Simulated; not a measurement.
**Run report: CH7FOSi, molecular dynamics (part 1 of 3)**

System: CH7FOSi.
Method: RKS PBE0-D4/def2-SVP.

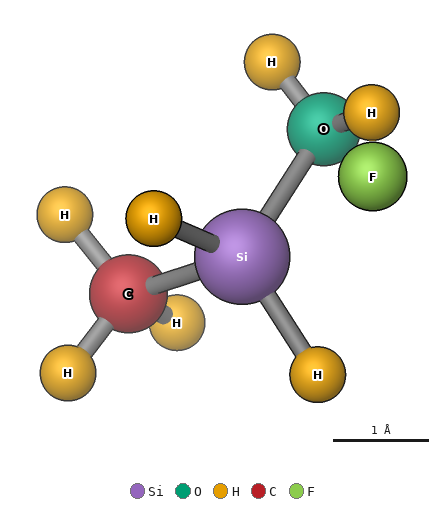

Fig. 1: The starting structure (ball-and-stick view, seen at a tilt).

### The input
```yaml
crystal:
  periodic: [false, false, false]
  atoms:
    - {symbol: Si, position_ang: [-0.234182, 0.249168, -0.572322]}
    - {symbol: O, position_ang: [0.930197, 1.011724, 0.650577]}
    - {symbol: H, position_ang: [0.349550, -0.435039, -1.752263]}
    - {symbol: H, position_ang: [-1.524648, 0.962191, -0.683344]}
    - {symbol: C, position_ang: [-0.646905, -1.211788, 0.551188]}
    - {symbol: H, position_ang: [1.148132, 1.691690, -0.164077]}
    - {symbol: F, position_ang: [0.584335, 1.859145, -1.317223]}
    - {symbol: H, position_ang: [1.645231, 0.463231, 0.985260]}
    - {symbol: H, position_ang: [0.216343, -1.853308, 0.758261]}
    - {symbol: H, position_ang: [-1.386956, -1.835821, 0.038345]}
    - {symbol: H, position_ang: [-1.080996, -0.901193, 1.505498]}
basis:
  gaussian: {orbitals: def2-SVP}
hamiltonian: {xc: pbe0, dispersion: d4}
md: {n_steps: 40, timestep: 0.25, temperature: 1500, ensemble: nve, seed: 378, initial_velocities: maxwell_boltzmann}
```

Hardware: 4 threads of Arm Neoverse V1, 23 GiB of memory available, shared host.

Launch command:
```bash
dft run in.yaml --threads 4 --pin off --events-out ev --progress --plain --max-ram 9574MiB
```

### Log
```
Functional definition: PBE0
  name "PBE0"
  cite "Adamo & Barone, J. Chem. Phys. 110, 6158 (1999) doi:10.1063/1.478522"
  cite "Perdew, Burke & Ernzerhof, Phys. Rev. Lett. 77, 3865 (1996) doi:10.1103/PhysRevLett.77.3865"
  parent pbe
  parameter a = 0.25
  parameter kappa = 0.804
  parameter beta = 0.06672455060314922
  exchange = (1 - a)*pbe_x(kappa = kappa, mu = beta*pi^2/3) + a*exact_x
  correlation = pbe_c(beta = beta)
995 factors; integrals over basis functions are off by at most 4.7e-4 eV
mean field evaluation 1: about -13769.9298 eV, gradient 5.8e1 eV
mean field evaluation 2: about -13767.3291 eV, gradient 6.8e1 eV
mean field evaluation 4: about -13776.5937 eV, gradient 2.1e0 eV
mean field evaluation 8: about -13776.6144 eV, gradient 3.5e-2 eV
mean field -13776.61437810 eV, -506.2812402705 hartree, gradient 2.9e-5 eV, S^2 0.000000; 0 other end points of the search recorded, 0 dependent functions left out
the calculation of the forces begins
reference -13776.61440275 eV, -506.2812411764 hartree; 22, 22 occupied and 73, 73 virtual orbitals, 995 factors
md step     0: t =     0.00 fs  T =  1500.0 K  F+E_penalty+E_count = -13776.76036779 eV  E_kin = 1.745010 eV  conserved = -13775.01535781 eV  (24 SCF iters)
these checks for a lower state are left out or cut short: starts, cluster_reference, orbital_swaps, neighbouring_geometries, increment
995 factors; integrals over basis functions are off by at most 4.8e-4 eV
mean field evaluation 16: about -13776.5901 eV, gradient 1.3e0 eV
mean field -13776.60625697 eV, -506.2809418246 hartree, gradient 6.5e-6 eV, S^2 0.000000; 0 other end points of the search recorded, 0 dependent functions left out
the calculation of the forces begins
reference -13776.60628152 eV, -506.2809427267 hartree; 22, 22 occupied and 73, 73 virtual orbitals, 995 factors
md step     1: t =     0.25 fs  T =  1493.1 K  F+E_penalty+E_count = -13776.75225862 eV  E_kin = 1.737027 eV  conserved = -13775.01523207 eV  (28 SCF iters)
[... from here on the SCF iterations and repeated set-up lines of each step are left out, up to the last step ...]
md step     2: t =     0.50 fs  T =  1468.0 K  F+E_penalty+E_count = -13776.72276262 eV  E_kin = 1.707750 eV  conserved = -13775.01501227 eV  (27 SCF iters)
md step     3: t =     0.75 fs  T =  1427.2 K  F+E_penalty+E_count = -13776.67500288 eV  E_kin = 1.660267 eV  conserved = -13775.01473606 eV  (28 SCF iters)
md step     4: t =     1.00 fs  T =  1374.2 K  F+E_penalty+E_count = -13776.61306350 eV  E_kin = 1.598627 eV  conserved = -13775.01443689 eV  (28 SCF iters)
md step     5: t =     1.25 fs  T =  1312.9 K  F+E_penalty+E_count = -13776.54145326 eV  E_kin = 1.527308 eV  conserved = -13775.01414493 eV  (28 SCF iters)
md step     6: t =     1.50 fs  T =  1247.1 K  F+E_penalty+E_count = -13776.46463897 eV  E_kin = 1.450756 eV  conserved = -13775.01388264 eV  (28 SCF iters)
md step     7: t =     1.75 fs  T =  1180.2 K  F+E_penalty+E_count = -13776.38668662 eV  E_kin = 1.373022 eV  conserved = -13775.01366454 eV  (28 SCF iters)
md step     8: t =     2.00 fs  T =  1115.3 K  F+E_penalty+E_count = -13776.31101574 eV  E_kin = 1.297517 eV  conserved = -13775.01349918 eV  (28 SCF iters)
md step     9: t =     2.25 fs  T =  1054.6 K  F+E_penalty+E_count = -13776.24025807 eV  E_kin = 1.226869 eV  conserved = -13775.01338902 eV  (28 SCF iters)
md step    10: t =     2.50 fs  T =   999.6 K  F+E_penalty+E_count = -13776.17620765 eV  E_kin = 1.162877 eV  conserved = -13775.01333072 eV  (28 SCF iters)
md step    11: t =     2.75 fs  T =   951.2 K  F+E_penalty+E_count = -13776.11984480 eV  E_kin = 1.106525 eV  conserved = -13775.01331990 eV  (29 SCF iters)
md step    12: t =     3.00 fs  T =   909.5 K  F+E_penalty+E_count = -13776.07139983 eV  E_kin = 1.058049 eV  conserved = -13775.01335055 eV  (29 SCF iters)
md step    13: t =     3.25 fs  T =   874.2 K  F+E_penalty+E_count = -13776.03044163 eV  E_kin = 1.017025 eV  conserved = -13775.01341660 eV  (28 SCF iters)
md step    14: t =     3.50 fs  T =   844.5 K  F+E_penalty+E_count = -13775.99597207 eV  E_kin = 0.982460 eV  conserved = -13775.01351234 eV  (28 SCF iters)
md step    15: t =     3.75 fs  T =   819.1 K  F+E_penalty+E_count = -13775.96652024 eV  E_kin = 0.952888 eV  conserved = -13775.01363214 eV  (29 SCF iters)
md step    16: t =     4.00 fs  T =   796.4 K  F+E_penalty+E_count = -13775.94024144 eV  E_kin = 0.926472 eV  conserved = -13775.01376937 eV  (29 SCF iters)
md step    17: t =     4.25 fs  T =   774.6 K  F+E_penalty+E_count = -13775.91503537 eV  E_kin = 0.901120 eV  conserved = -13775.01391496 eV  (25 SCF iters)
md step    18: t =     4.50 fs  T =   751.8 K  F+E_penalty+E_count = -13775.88870437 eV  E_kin = 0.874649 eV  conserved = -13775.01405572 eV  (29 SCF iters)
md step    19: t =     4.75 fs  T =   726.4 K  F+E_penalty+E_count = -13775.85917201 eV  E_kin = 0.844998 eV  conserved = -13775.01417406 eV  (29 SCF iters)
md step    20: t =     5.00 fs  T =   696.7 K  F+E_penalty+E_count = -13775.82476953 eV  E_kin = 0.810522 eV  conserved = -13775.01424783 eV  (29 SCF iters)
md step    21: t =     5.25 fs  T =   662.2 K  F+E_penalty+E_count = -13775.78457803 eV  E_kin = 0.770324 eV  conserved = -13775.01425428 eV  (29 SCF iters)
md step    22: t =     5.50 fs  T =   622.9 K  F+E_penalty+E_count = -13775.73877211 eV  E_kin = 0.724597 eV  conserved = -13775.01417527 eV  (29 SCF iters)
md step    23: t =     5.75 fs  T =   580.1 K  F+E_penalty+E_count = -13775.68887543 eV  E_kin = 0.674870 eV  conserved = -13775.01400583 eV  (28 SCF iters)
md step    24: t =     6.00 fs  T =   536.4 K  F+E_penalty+E_count = -13775.63780637 eV  E_kin = 0.624045 eV  conserved = -13775.01376138 eV  (29 SCF iters)
md step    25: t =     6.25 fs  T =   495.2 K  F+E_penalty+E_count = -13775.58960836 eV  E_kin = 0.576128 eV  conserved = -13775.01348063 eV  (29 SCF iters)
md step    26: t =     6.50 fs  T =   460.4 K  F+E_penalty+E_count = -13775.54883224 eV  E_kin = 0.535613 eV  conserved = -13775.01321917 eV  (29 SCF iters)
md step    27: t =     6.75 fs  T =   435.5 K  F+E_penalty+E_count = -13775.51966997 eV  E_kin = 0.506635 eV  conserved = -13775.01303480 eV  (29 SCF iters)
md step    28: t =     7.00 fs  T =   423.0 K  F+E_penalty+E_count = -13775.50506777 eV  E_kin = 0.492099 eV  conserved = -13775.01296844 eV  (23 SCF iters)
md step    29: t =     7.25 fs  T =   423.8 K  F+E_penalty+E_count = -13775.50610291 eV  E_kin = 0.493073 eV  conserved = -13775.01303019 eV  (29 SCF iters)
md step    30: t =     7.50 fs  T =   437.2 K  F+E_penalty+E_count = -13775.52182763 eV  E_kin = 0.508630 eV  conserved = -13775.01319720 eV  (29 SCF iters)
md step    31: t =     7.75 fs  T =   460.9 K  F+E_penalty+E_count = -13775.54960477 eV  E_kin = 0.536178 eV  conserved = -13775.01342651 eV  (28 SCF iters)
md step    32: t =     8.00 fs  T =   491.8 K  F+E_penalty+E_count = -13775.58576327 eV  E_kin = 0.572092 eV  conserved = -13775.01367168 eV  (29 SCF iters)
md step    33: t =     8.25 fs  T =   526.4 K  F+E_penalty+E_count = -13775.62632026 eV  E_kin = 0.612424 eV  conserved = -13775.01389607 eV  (29 SCF iters)
md step    34: t =     8.50 fs  T =   561.7 K  F+E_penalty+E_count = -13775.66756172 eV  E_kin = 0.653481 eV  conserved = -13775.01408117 eV  (29 SCF iters)
md step    35: t =     8.75 fs  T =   595.0 K  F+E_penalty+E_count = -13775.70637897 eV  E_kin = 0.692159 eV  conserved = -13775.01421999 eV  (27 SCF iters)
md step    36: t =     9.00 fs  T =   624.1 K  F+E_penalty+E_count = -13775.74040042 eV  E_kin = 0.726086 eV  conserved = -13775.01431397 eV  (29 SCF iters)
md step    37: t =     9.25 fs  T =   647.8 K  F+E_penalty+E_count = -13775.76799294 eV  E_kin = 0.753626 eV  conserved = -13775.01436713 eV  (29 SCF iters)
md step    38: t =     9.50 fs  T =   665.2 K  F+E_penalty+E_count = -13775.78821763 eV  E_kin = 0.773836 eV  conserved = -13775.01438195 eV  (29 SCF iters)
md step    39: t =     9.75 fs  T =   676.0 K  F+E_penalty+E_count = -13775.80079045 eV  E_kin = 0.786431 eV  conserved = -13775.01435943 eV  (29 SCF iters)
these checks for a lower state are left out or cut short: starts, cluster_reference, orbital_swaps, neighbouring_geometries, increment
995 factors; integrals over basis functions are off by at most 4.3e-4 eV
mean field -13775.65950778 eV, -506.2461494334 hartree, gradient 7.3e-6 eV, S^2 0.000000; 0 other end points of the search recorded, 0 dependent functions left out
the calculation of the forces begins
reference -13775.65953120 eV, -506.2461502943 hartree; 22, 22 occupied and 73, 73 virtual orbitals, 995 factors
995 factors; integrals over basis functions are off by at most 4.3e-4 eV
mean field -13775.65950778 eV, -506.2461494334 hartree, gradient 7.3e-6 eV, S^2 0.000000; 1 other end points of the search recorded, 0 dependent functions left out
the calculation of the forces begins
reference -13775.65953120 eV, -506.2461502943 hartree; 22, 22 occupied and 73, 73 virtual orbitals, 995 factors
md step    40: t =    10.00 fs  T =   680.6 K  F+E_penalty+E_count = -13775.80605552 eV  E_kin = 0.791755 eV  conserved = -13775.01430068 eV  (27 SCF iters)
```

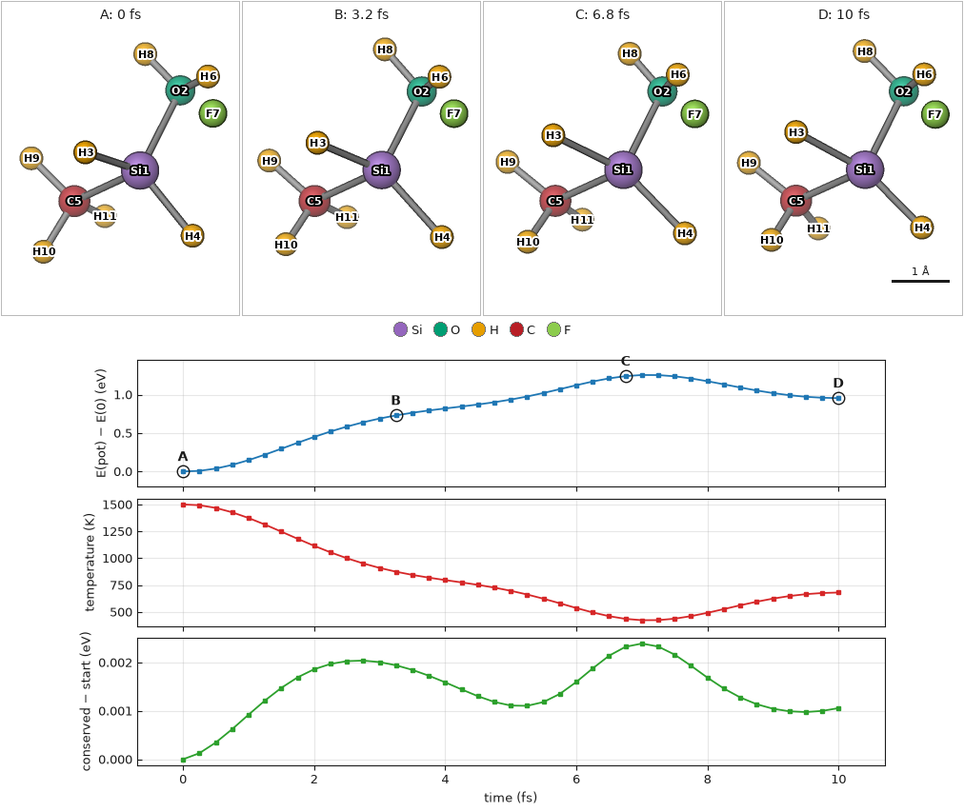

Fig. 2: Frames of the molecular dynamics (ball-and-stick, seen at a tilt) above the curves, on which the letters mark them. The trajectory kept here has 41 frames over 10 fs. The temperature starts at 1500 K, ranges from 423 to 1500 K and averages 557 K over the second half. The potential energy ends 0.954 eV above its first value. The conserved quantity stays within 0.0024 eV. After an unweighted best fit of the last frame on the first, the root-mean-square displacement is 0.25 Å, and H3 has moved furthest (0.52 Å).

```
Total energy: -13775.80607894 eV, -506.2515358245 hartree
Atom 0 at    -0.238159     0.285684    -0.551135 Å, force     2.268906    -1.487952     1.418364 eV/Å
Atom 1 at     0.923589     0.994665     0.682490 Å, force     3.273710     0.122909    -0.732508 eV/Å
Atom 2 at     0.676694    -0.657903    -1.326995 Å, force    -0.590072     0.803482    -0.846707 eV/Å
Atom 3 at    -1.423360     1.071623    -0.425929 Å, force    -1.235864     0.324893    -0.512072 eV/Å
Atom 4 at    -0.641799    -1.236139     0.555912 Å, force    -0.097707     0.590438    -1.585836 eV/Å
Atom 5 at     1.215298     1.576043    -0.220037 Å, force    -0.601633     0.279452     0.922678 eV/Å
Atom 6 at     0.564177     1.856648    -1.381877 Å, force     0.104517    -0.955044     0.502420 eV/Å
Atom 7 at     1.726946     0.400057     0.881230 Å, force    -2.031168     1.059348    -0.232985 eV/Å
Atom 8 at     0.145396    -1.974514     0.736351 Å, force     0.366866     0.079616     0.020024 eV/Å
Atom 9 at    -1.189101    -1.633820    -0.324163 Å, force    -0.723149    -0.769011     0.543799 eV/Å
Atom 10 at    -1.250459    -1.099145     1.432688 Å, force    -0.734406    -0.048131     0.502823 eV/Å
Dipole moment:     0.326600    -0.229002     0.283373 e Å
```

### Trajectory as extended XYZ (Å, eV, eV/Å), 41 frames, from step=0 to step=40
```
11
Properties=species:S:1:pos:R:3:forces:R:3 step=0 time_fs=0.0 energy=-13776.76037 temperature=1500.0
Si   -0.2342    0.2492   -0.5723   -0.1448   0.1217  -0.3048
O     0.9302    1.0117    0.6506    0.0848   0.1378   0.2127
H     0.3496   -0.4350   -1.7523    0.0560  -0.1264  -0.1167
H    -1.5246    0.9622   -0.6833   -0.1713   0.0316   0.0049
C    -0.6469   -1.2118    0.5512    0.0579   0.1171  -0.0798
H     1.1481    1.6917   -0.1641   -0.0483   0.1366  -0.2432
F     0.5843    1.8591   -1.3172    0.0938  -0.0661   0.2252
H     1.6452    0.4632    0.9853    0.1570  -0.0925   0.1071
H     0.2163   -1.8533    0.7583    0.2181  -0.1766   0.0610
H    -1.3870   -1.8358    0.0383   -0.1850  -0.1584  -0.1243
H    -1.0810   -0.9012    1.5055   -0.1183   0.0751   0.2579
11
Properties=species:S:1:pos:R:3:forces:R:3 step=1 time_fs=0.2 energy=-13776.75226 temperature=1493.1
Si   -0.2341    0.2501   -0.5719   -0.2679   0.1615  -0.2749
O     0.9287    1.0115    0.6511    0.6119  -0.2540   0.4924
H     0.3623   -0.4470   -1.7394    0.0273  -0.0826  -0.1331
H    -1.5308    0.9737   -0.6739   -0.0139  -0.0809  -0.0081
C    -0.6468   -1.2131    0.5511    0.0848   0.4253   0.2995
H     1.1501    1.6760   -0.1663    0.0044   0.2868  -0.2457
F     0.5838    1.8596   -1.3189    0.0649  -0.1424   0.1962
H     1.6582    0.4587    0.9838   -0.3435   0.2479  -0.1130
H     0.2124   -1.8582    0.7584    0.2623  -0.1766   0.0609
H    -1.3733   -1.8258    0.0209   -0.4102  -0.3131  -0.1691
H    -1.0833   -0.8995    1.5163   -0.0201  -0.0720  -0.1052
11
Properties=species:S:1:pos:R:3:forces:R:3 step=2 time_fs=0.5 energy=-13776.72276 temperature=1468.0
Si   -0.2340    0.2510   -0.5714   -0.3810   0.1961  -0.2461
O     0.9273    1.0112    0.6517    1.0964  -0.6044   0.7413
H     0.3751   -0.4590   -1.7266   -0.0035  -0.0358  -0.1453
H    -1.5370    0.9852   -0.6645    0.1365  -0.1903  -0.0229
C    -0.6467   -1.2145    0.5511    0.1142   0.7081   0.6567
H     1.1521    1.6604   -0.1686    0.0563   0.4344  -0.2518
F     0.5834    1.8600   -1.3206    0.0368  -0.2172   0.1696
H     1.6710    0.4542    0.9823   -0.8017   0.5483  -0.3018
H     0.2087   -1.8632    0.7587    0.3000  -0.1725   0.0599
H    -1.3599   -1.8160    0.0033   -0.6211  -0.4564  -0.2140
H    -1.0857   -0.8978    1.5270    0.0670  -0.2101  -0.4455
11
Properties=species:S:1:pos:R:3:forces:R:3 step=3 time_fs=0.8 energy=-13776.67500 temperature=1427.2
Si   -0.2340    0.2520   -0.5710   -0.4830   0.2246  -0.2181
O     0.9259    1.0110    0.6522    1.5308  -0.9077   0.9557
H     0.3880   -0.4711   -1.7138   -0.0363   0.0136  -0.1536
H    -1.5432    0.9966   -0.6551    0.2786  -0.2957  -0.0394
C    -0.6467   -1.2157    0.5510    0.1419   0.9583   0.9818
H     1.1541    1.6451   -0.1712    0.1062   0.5772  -0.2600
F     0.5829    1.8604   -1.3223    0.0101  -0.2905   0.1455
H     1.6833    0.4501    0.9806   -1.2093   0.8044  -0.4577
H     0.2051   -1.8683    0.7589    0.3304  -0.1639   0.0577
H    -1.3468   -1.8065   -0.0144   -0.8112  -0.5831  -0.2538
H    -1.0880   -0.8962    1.5375    0.1417  -0.3373  -0.7581
```

The run behind this (11 atoms in its input) took 43 s (wall time) on 4 threads of Arm Neoverse V1. The machine was shared, and the program was a development build.
